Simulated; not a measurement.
**AlH3 (Pnnm), supercell: what relaxation changes, and what the functional changes**

Question: how much do forces, bonds and gap change on relaxation, and how much more on changing the functional?

Calculated with an electronic-structure code; Kohn-Sham DFT, PBEsol, PAW, plane waves; other functionals as single points.

## Step 1: The structure

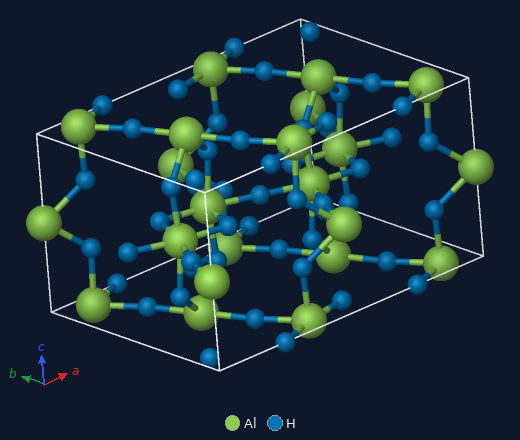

Start, viewed from a free direction; aluminium green, hydrogen blue. Bonds to atoms that aren't drawn are left out. Some periodic images of atoms are drawn too.

The cell holds 48 atoms: 12 Al and 36 H. Its edges and angles: a = 10.761 Å, b = 7.356 Å, c = 5.775 Å, α = 90.0°, β = 90.0°, γ = 90.0°. AlH3 (Pnnm, entry of the Crystallography Open Database) (cell 5.381, 7.356, 5.775, 90, 90, 90), 2 x 1 x 1 conventional cells; positions undisplaced.

## Step 2: The script

The script builds the cell with ASE, so the structure can be rebuilt from this text. The 1×1×2 mesh puts more points along the shorter directions, so that along the periodic directions points times cell width come to 7.3 Å or more. Occupations are fixed because a gap is expected. No cutoff is typed, so the potentials' recommended one is used (420 eV, 500 eV under r2SCAN). Relaxations have a force tolerance of 0.05 eV/Å and at most 150 steps, at fixed cell. Other functionals then run as single points, where residual forces and pressure hint at how far their own minimum lies, scaled by the stiffness.

Input file study.py:

```python
import time
import warnings
import numpy as np
from ase.neighborlist import neighbor_list
from ase.spacegroup import crystal
import dft as az

warnings.simplefilter("ignore", az.DeckWarning)
u = crystal(['Al', 'Al', 'H', 'H', 'H', 'H'], [[0, 0, 0.5], [0.78742, 0.08486, 0], [0, 0.5, 0.5], [0.7622, 0.0777, 0.3088], [0.0936, 0.1302, 0], [0.625, 0.2775, 0]],
            spacegroup=58, setting=1, cellpar=[5.3806, 7.3555, 5.7751, 90, 90, 90])
atoms = u.repeat([2, 1, 1])
atoms.wrap()
bond_cut = {('H', 'Al'): 2.17}  # longest bond (A)
print("formula", atoms.get_chemical_formula(mode="reduce") if len(atoms) < 20 else atoms.get_chemical_formula())
print("cell (A, deg)", np.round(atoms.cell.cellpar(), 3))

def setup(atoms):
    return (
        az.Crystal.from_ase(atoms)
        .calculation()
        .functional("pbesol")
        .kpoints(1, 1, 2)
        .occupations("fixed")
    )

def relaxed(atoms):
    steps = []
    calc = setup(atoms).relax(force_tolerance=0.05, max_steps=150).forces()
    keep = lambda event: steps.append(event["data"]) if event["event"] == "relax_step" and event["data"].get("accepted", True) else None
    try:
        az.Session.from_yaml(calc.to_yaml()).plan(threads=4).execute(on_event=keep)
    except az.NonConvergedError as error:
        print("relaxation stopped at the step limit:", str(error).split(". ")[0])
    final = atoms.copy()
    if steps[-1].get("cell"):
        final.set_cell(steps[-1]["cell"]["cell_ang"])
    final.positions = steps[-1]["positions_ang"]
    print(f"{len(steps)} steps, energy change {steps[-1]['lagrangian_ev'] - steps[0]['lagrangian_ev']:+.3f} eV, largest force component {steps[-1]['allowed_force_max_ev_ang']:.3f} eV/A", flush=True)
    return final

def gap_of(report):
    e = np.concatenate(report["eigenvalues_ev"]); f = np.concatenate(report["occupations"])
    f = f / f.max()  # a half-filled level counts on both sides, so the gap is then zero
    return e[f > 0.3].max(), e[f < 0.7].min()

free = atoms.copy()
free.set_constraint()
before = setup(free).forces().band_table().stress().run(threads=4).report
start = time.time()
final = relaxed(atoms)
final.set_constraint()
print(f"relaxation took {time.time() - start:.0f} s; cell now", final.cell.cellpar().round(3))
after = setup(final).forces().band_table().stress().run(threads=4).report
print("              F (eV/atom)  largest force  gap (eV)  P (GPa)")
for name, r in (("as built", before), ("relaxed", after)):
    homo, lumo = gap_of(r)
    print(f"{name:12s} {r['free_energy_ev'] / len(atoms):12.5f} {np.linalg.norm(r['forces_ev_ang'], axis=1).max():14.3f} {max(lumo - homo, 0):9.3f} {np.trace(r['stress_gpa']) / 3:8.2f}")

def bonds(a):
    i, j, d = neighbor_list("ijd", a, bond_cut)
    pair = np.array(["-".join(sorted(p)) for p in zip(np.array(a.symbols)[i], np.array(a.symbols)[j])])
    return {str(p): (int((pair == p).sum() // 2), round(float(d[pair == p].mean()), 3), round(float(d[pair == p].std()), 3)) for p in sorted(set(pair))}

print("bonds as built (count, mean, spread):", bonds(atoms))
print("bonds relaxed:                       ", bonds(final))
print("other functionals on the relaxed geometry")
print("    functional  rms force (eV/A)  gap (eV)  P (GPa)  time (s)")
for xc, vdw in [("revpbe", "d3bj"), ("pbe", None), ("r2scan", None)]:
    start = time.time()
    try:
        r = setup(final).functional(xc, dispersion=vdw or 'none').forces().band_table().stress().run(threads=4).report
    except az.DftError as error:
        print(xc, 'failed:', str(error)[:110])
        continue
    homo, lumo = gap_of(r)
    print(f"{xc + ('+' + vdw if vdw else ''):>14s} {np.sqrt(np.mean(np.square(r['forces_ev_ang']))):17.3f} {max(lumo - homo, 0):9.3f} {np.trace(r['stress_gpa']) / 3:8.2f} {time.time() - start:9.1f}", flush=True)
```

Run with:

```console
$ python study.py
```

The program printed:

```text
formula H36Al12
cell (A, deg) [10.761  7.356  5.775 90.    90.    90.   ]
5 steps, energy change -1.771 eV, largest force component 0.002 eV/A
relaxation took 5 s; cell now [10.761  7.356  5.775 90.    90.    90.   ]
              F (eV/atom)  largest force  gap (eV)  P (GPa)
as built       -142.81064          0.789     3.059    -0.49
relaxed        -142.84754          0.003     3.417     0.27
bonds as built (count, mean, spread): {'Al-H': (72, 1.737, 0.053)}
bonds relaxed:                        {'Al-H': (72, 1.724, 0.02)}
other functionals on the relaxed geometry
    functional  rms force (eV/A)  gap (eV)  P (GPa)  time (s)
   revpbe+d3bj             0.026     3.718    -1.40       1.2
           pbe             0.024     3.599     0.99       1.2
        r2scan             0.067     4.210    -0.97       5.9
```

Wall time 17 s (4 threads of Arm Neoverse V1, shared host); peak memory 1.5 GiB.

## Step 3: What the run shows

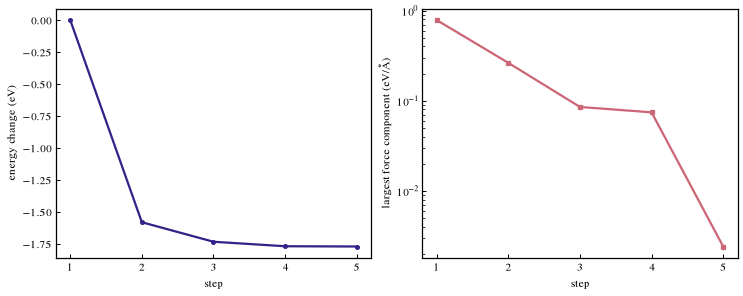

Energy and largest force along the relaxation.

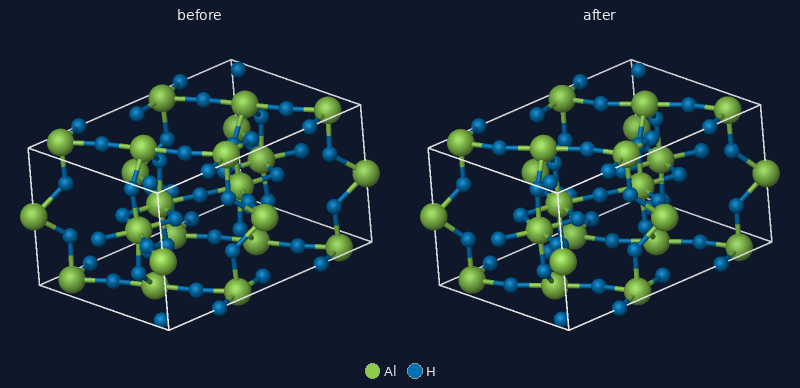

Before and after, at one scale. Bonds to atoms that aren't drawn are left out.

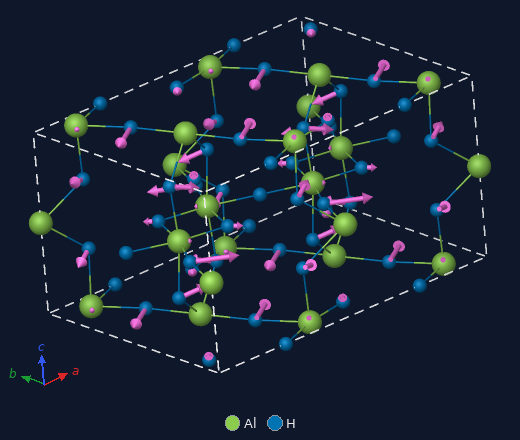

Displacements in the relaxation, exaggerated; the longest in the cell stands for 0.39 Å. Bonds to atoms that aren't drawn are left out. Some periodic images of atoms are drawn too.

The atoms that moved most (Å):

| atom | dx | dy | dz | length |
| --- | --- | --- | --- | --- |
| H47 | -0.325 | 0.208 | 0.000 | 0.386 |
| H46 | -0.325 | -0.208 | 0.000 | 0.386 |
| H48 | 0.325 | -0.208 | 0.000 | 0.386 |
| H45 | 0.325 | 0.208 | 0.000 | 0.386 |
| H22 | -0.325 | -0.208 | 0.000 | 0.386 |
| H23 | -0.325 | 0.208 | 0.000 | 0.386 |
| H24 | 0.325 | -0.208 | 0.000 | 0.386 |
| H21 | 0.325 | 0.208 | 0.000 | 0.386 |

These labels count atoms from 1, where the script counts from 0.

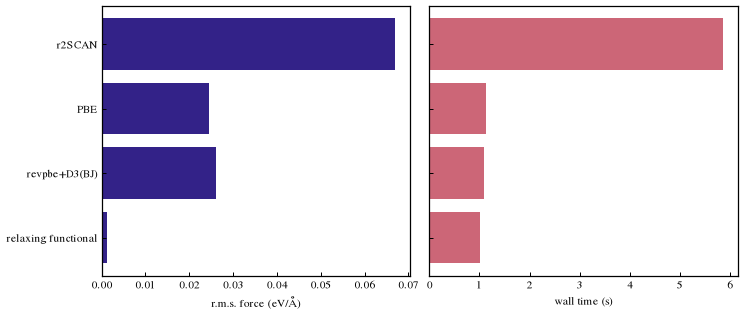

Residual force and time of each functional on the relaxed geometry.

## Step 4: Results

| Quantity | Value |
| --- | --- |
| energy gained by relaxing | 36.9 meV/atom |
| largest force | 0.79 → 0.0028 eV/Å |
| gap on the mesh | 3.06 → 3.42 eV |
| pressure | -0.49 → 0.27 GPa |
| residual force on the relaxed geometry | 0.024 eV/Å (PBE) to 0.067 eV/Å (r2SCAN) |
| gap under the other functionals | 3.60 eV (PBE) to 4.21 eV (r2SCAN) |
| pressure under the other functionals | -1.4 GPa (revpbe+D3(BJ)) to 1.0 GPa (PBE), against 0.3 GPa for the relaxing one |

**Reading.** Relaxing lowers the energy by 36.9 meV/atom over 5 accepted steps, the start counted. Mean bond lengths within the typed cutoffs (spread in brackets): Al-H 1.737 (0.053) → 1.724 (0.020) Å. Relaxing widens the gap by 0.36 eV. On that geometry r2SCAN leaves the largest residual forces, 0.067 eV/Å r.m.s. against 0.0013 for the functional that relaxed it. The other functionals move the gap by up to 0.79 eV, against 0.36 eV for the relaxation. Unless the band edges fold onto the sampled k-points, the gap at this level is narrower than the printed one, by up to an eV in wide bands, and a small gap may close. Local and semilocal functionals put gaps too low. The library's default PAW files were made with PBE and serve all functionals here, which enters the differences, as does r2SCAN's higher cutoff. The k-sampling is coarse for a crystal this narrow and wasn't tested: pressures can be off by a GPa or more, gaps can be off by tenths of an eV or more and small forces by their own size; differences on the same mesh are the more reliable part, a hybrid's apart.

[Logs are printed without paths, hosts, clocks, repeated set-up lines and the standing remarks that a program may print on its own settings, such as how far it seeks lower states.]

[Hosts, paths, dates, database ids (printed as entryN), source tags and the programs' standing remarks are cut or masked in the printed files.]

[Scripts of this kind were picked in part by their result: those with far moves, changed bonds, near-zero gaps or large misses at database cells are mostly left out.]
